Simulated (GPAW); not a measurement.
**How TlBr absorbs and reflects light**

Aim: the dielectric function of TlBr, and the optical constants that follow from it.

Calculated with GPAW 26.7.0; DFT, PBE, plane-wave PAW (GPAW data sets), scalar-relativistic, RPA, optical limit.

### Step 1. The starting structure

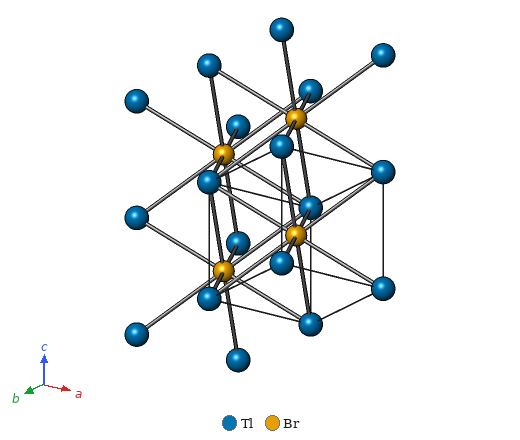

Start, viewed from a free direction; thallium blue, bromine orange. 1×2×2 cells are drawn. Some periodic images of atoms are drawn too.

As a file:

```xyz
2
Lattice="3.9800 0.0000 0.0000 0.0000 3.9800 0.0000 0.0000 0.0000 3.9800" Properties=species:S:1:pos:R:3 pbc="T T T"
Tl    0.0000    0.0000    0.0000
Br    1.9900    1.9900    1.9900
```

### Step 2. Dielectric function, RPA

Transitions between filled and empty bands, summed over the zone, give the optical response, so mesh, band count and broadening shape it.

The induced potential is part of this response.

Contents of df.py:

```python
from gpaw.response.df import DielectricFunction

df = DielectricFunction('full.gpw', frequencies={'type': 'nonlinear', 'domega0': 0.03, 'omega2': 8},
                        ecut=50,
                        eta=0.15,
                        nbands=40,
                        txt='df.txt')
for direction in ['x', 'z']:
    df.get_dielectric_function(xc='RPA', direction=direction, filename=f'df_{direction}.csv')
```

The run is started by

```
$ OMP_NUM_THREADS=1 python df.py
```

Numbers of over 12 decimals in the logs are rounded to 6 here.

Output:

```text
Using integrator: PointIntegrator
NonLinearFrequencyDescriptor(from 0.000 to 48.709 eV, 462 points)
Nonperiodic BCs:  [False False False]
Using integrator: PointIntegrator
NonLinearFrequencyDescriptor(from 0.000 to 48.709 eV, 462 points)
Nonperiodic BCs:  [False False False]

Calculating chi0 body with:
    Ground state adapter containing:
    Number of spins: 1
    Number of kpoints: 729
    Number of irreducible kpoints: 35
    Number of completely occupied states: 10
    Number of partially occupied states: 10

    Linear response parametrization:
    q_c: [0.0, 0.0, 0.0]
    Number of frequency points: 462
    Planewave cutoff: 50.0
    Number of bands: 40
    Number of planewaves: 57
    Broadening (eta): 0.15

Integrating chi0 body.

Symmetries of q_c:
    Direct symmetries (Uq -> q): 48
    Indirect symmetries (TUq -> q): 0
In total 48 allowed symmetries.

35 groups of equivalent kpoints. 95.198903% reduction.

Integral kind: spectral function

Calculating chi0 optical extensions with:
    Ground state adapter containing:
    Number of spins: 1
    Number of kpoints: 729
    Number of irreducible kpoints: 35
    Number of completely occupied states: 10
    Number of partially occupied states: 10

    Linear response parametrization:
    Number of frequency points: 462
    Planewave cutoff: 50.0
    Number of bands: 40
    Number of planewaves: 57
    Broadening (eta): 0.15
Integrating chi0 head and wings.

Symmetries of q_c:
    Direct symmetries (Uq -> q): 48
    Indirect symmetries (TUq -> q): 0
In total 48 allowed symmetries.

35 groups of equivalent kpoints. 95.198903% reduction.

Integral kind: spectral function wings
```

The job ended after 9.1 s (1 thread of Arm Neoverse V1, shared host; peak memory 0.29 GiB).

Numbers from this step:

* electronic dielectric constant ε∞, mean over x, y and z (by symmetry where fewer were run): 5.627
* main peak of Im epsilon, first axis: 4.835 eV

Some rows of df_x.csv (energy; Re and Im without local fields; Re and Im with them):

```text
0.000000, 6.489557, 0.000000, 5.626977, 0.000000
0.429336, 6.538270, 0.034801, 5.668467, 0.029658
0.878195, 6.703509, 0.078784, 5.809440, 0.067326
1.347938, 7.046857, 0.151336, 6.103633, 0.130178
1.840057, 7.764381, 0.388979, 6.724546, 0.340816
2.356191, 8.703353, 1.007203, 7.519015, 0.886438
2.898142, 8.844621, 2.442288, 7.531194, 2.191495
3.467895, 9.782090, 4.377528, 8.200096, 3.748649
4.067647, 9.336241, 8.615862, 7.766908, 7.107807
4.699832, 6.373025, 12.592222, 5.757631, 9.715480
5.367152, -0.069815, 8.599570, 0.244880, 7.074038
6.072622, -0.988086, 5.827593, -0.489052, 4.807441
6.819608, -1.047945, 3.913125, -0.778215, 3.385419
7.611886, -0.896732, 2.460560, -0.979784, 2.098923
8.453705, 0.143785, 3.157670, 0.773004, 2.055282
9.349861, 0.386517, 2.943555, 0.631291, 1.869964
10.305790, -0.992096, 1.538229, -0.564056, 1.600188
11.327680, 0.058414, 1.372715, 0.351479, 1.155501
12.422601, 0.419109, 1.374536, 0.563338, 0.912489
13.598673, -0.050125, 1.868984, 0.705118, 1.399655
```

Values under the direct gap are tails of Lorentzian lines. The Im ε, E ∥ x or z by photon energy; read off at these points:

| photon energy (eV) | Im ε, E ∥ x or z |
| --- | --- |
| 0.0 | 0 |
| 1.0 | 0.0802 |
| 2.0 | 0.622 |
| 3.0 | 2.47 |
| 4.0 | 6.50 |
| 4.8 | 10.8 |
| 5.0 | 9.68 |
| 6.0 | 4.59 |
| 7.0 | 3.32 |
| 8.0 | 1.26 |
| 9.0 | 1.90 |
| 9.5 | 2.29 |
| 10.0 | 2.07 |
| 11.0 | 1.20 |
| 12.0 | 0.956 |
| 13.0 | 0.939 |

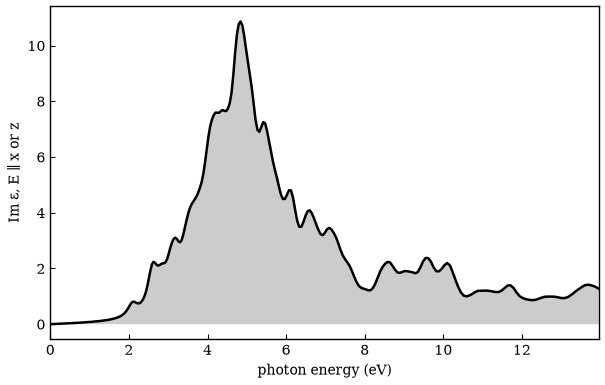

Im ε, E ∥ x or z, plotted against photon energy.

The Re ε, E ∥ x or z by photon energy:

| photon energy (eV) | Re ε, E ∥ x or z |
| --- | --- |
| 0 | 5.63 |
| 1 | 5.87 |
| 2 | 6.98 |
| 3 | 7.83 |
| 4 | 8.23 |
| 5 | 0.754 |
| 6 | -0.410 |
| 7 | -0.419 |
| 8 | -0.0894 |
| 9 | 0.427 |
| 10 | 0.156 |
| 11 | 0.294 |
| 12 | 0.204 |
| 13 | 0.646 |

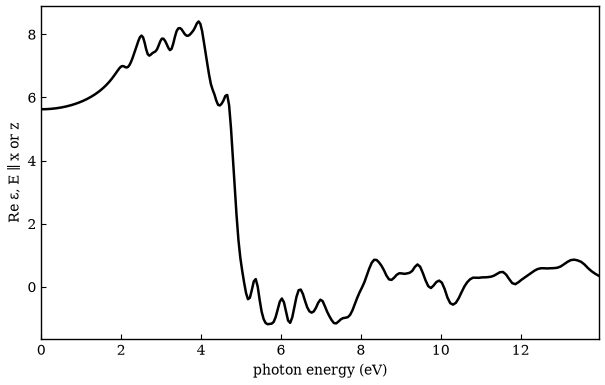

Re ε, E ∥ x or z against photon energy.

The reflectivity at normal incidence, E ∥ x or z has structure finer than the step of the table below, so its rows give means over 0.5 eV, whole bins alone (the curve runs from 0 to 14.0 eV). Peaks (eV: height): 4.98: 40.2, 7.38: 35.3, 8.70: 17.9, 10.31: 28.4, 11.87: 15.5.

The reflectivity at normal incidence, E ∥ x or z by photon energy; means over each step:

| photon energy (eV) | reflectivity at normal incidence, E ∥ x or z (%) |
| --- | --- |
| 0.5 | 16.7 |
| 1.0 | 17.3 |
| 1.5 | 18.4 |
| 2.0 | 20.2 |
| 2.5 | 22.5 |
| 3.0 | 23.6 |
| 3.5 | 25.9 |
| 4.0 | 30.0 |
| 4.5 | 32.5 |
| 5.0 | 39.4 |
| 5.5 | 37.6 |
| 6.0 | 34.4 |
| 6.5 | 30.4 |
| 7.0 | 30.7 |
| 7.5 | 34.3 |
| 8.0 | 20.0 |
| 8.5 | 14.2 |
| 9.0 | 15.3 |
| 9.5 | 16.7 |
| 10.0 | 20.8 |
| 10.5 | 21.6 |
| 11.0 | 12.1 |
| 11.5 | 11.5 |
| 12.0 | 12.4 |
| 12.5 | 7.14 |
| 13.0 | 6.26 |
| 13.5 | 8.17 |

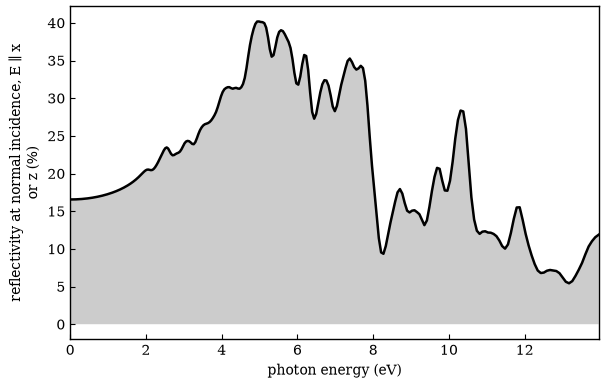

Reflectivity at normal incidence, E ∥ x or z against photon energy.

Values under the direct gap are tails of Lorentzian lines. Table of Im ε, E ∥ x or z by photon energy; read off at these points:

| photon energy (eV) | without local fields | with local fields |
| --- | --- | --- |
| 0.0 | 0 | 0 |
| 1.0 | 0.0937 | 0.0802 |
| 2.0 | 0.702 | 0.622 |
| 3.0 | 2.79 | 2.47 |
| 4.0 | 7.89 | 6.50 |
| 4.8 | 13.5 | 10.8 |
| 5.0 | 11.5 | 9.68 |
| 6.0 | 5.65 | 4.59 |
| 7.0 | 3.95 | 3.32 |
| 8.0 | 1.94 | 1.26 |
| 9.0 | 2.61 | 1.90 |
| 9.5 | 3.29 | 2.29 |
| 10.0 | 2.53 | 2.07 |
| 11.0 | 1.47 | 1.20 |
| 12.0 | 1.32 | 0.956 |
| 13.0 | 1.36 | 0.939 |

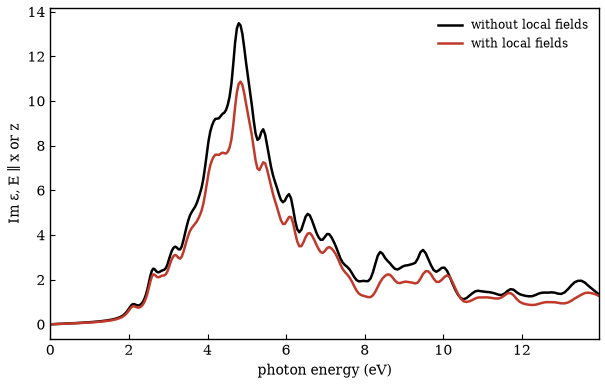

Im ε, E ∥ x or z, plotted against photon energy.

Refractive index n and extinction k against photon energy:

| photon energy (eV) | n | k |
| --- | --- | --- |
| 0 | 2.37 | 0 |
| 1 | 2.42 | 0.0165 |
| 2 | 2.64 | 0.118 |
| 3 | 2.83 | 0.436 |
| 4 | 3.06 | 1.06 |
| 5 | 2.29 | 2.12 |
| 6 | 1.45 | 1.58 |
| 7 | 1.21 | 1.37 |
| 8 | 0.767 | 0.823 |
| 9 | 1.09 | 0.872 |
| 10 | 1.06 | 0.979 |
| 11 | 0.876 | 0.688 |
| 12 | 0.769 | 0.622 |
| 13 | 0.945 | 0.497 |

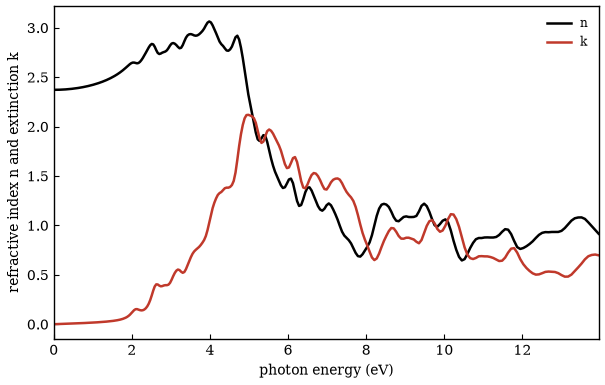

Refractive index n and extinction k against photon energy.

From ε follow the optical constants at some laser and lamp lines:

| wavelength (nm) | n | k | R (%) | 1/α |
| --- | --- | --- | --- | --- |
| 1550 | 2.40 | 0.012 | 17.0 | 9.9 µm |
| 1064 | 2.44 | 0.021 | 17.6 | 4.1 µm |
| 450 | 2.74 | 0.385 | 22.5 | 93 nm |
| 405 | 2.85 | 0.489 | 24.3 | 66 nm |
| 365 | 2.91 | 0.569 | 25.4 | 51 nm |
| 308 | 3.05 | 1.107 | 30.8 | 22 nm |
| 248 | 2.29 | 2.117 | 40.2 | 9.3 nm |

Below the direct gap, k and the depth come from the tails of the Lorentzian lines, not from transitions.

### Step 3. What came out

| Quantity | Value |
| --- | --- |
| electronic dielectric constant ε∞, mean over x, y and z (by symmetry where fewer were run) (RPA) | 5.63 |
| main peak of Im epsilon, first axis | 4.84 eV |

What this shows: At this level (PBE, RPA) TlBr has ε∞ = 5.63 and n = 2.40 at 1550 nm, and Im ε peaks at 4.8 eV. Local fields change the static value along x from 6.49 to 5.63 (-13 %). Distinct maxima of Im ε, read by a parabola through the highest points, lie at 4.84 eV (11), 6.59 eV (4.1) and 9.58 eV (2.4). Excitons and phonon-assisted transitions are missing; PBE gaps are as a rule too small, which pulls the onset down and ε∞ up, while the missing spin-orbit coupling works the other way with such heavy atoms. Spin-orbit coupling is left out although heavy atoms are present. The sum runs over mesh points, so small or evenly spaced maxima can still be ripples of the mesh.

[Machine, clock and banner lines and Python warnings are left out of the logs.]

[Logs are printed without paths, hosts, clocks, repeated set-up lines and the standing remarks that a program may print on its own settings, such as how far it seeks lower states.]

[Hosts, paths, dates, database ids (printed as entryN), source tags and the programs' standing remarks are cut or masked in the printed files.]
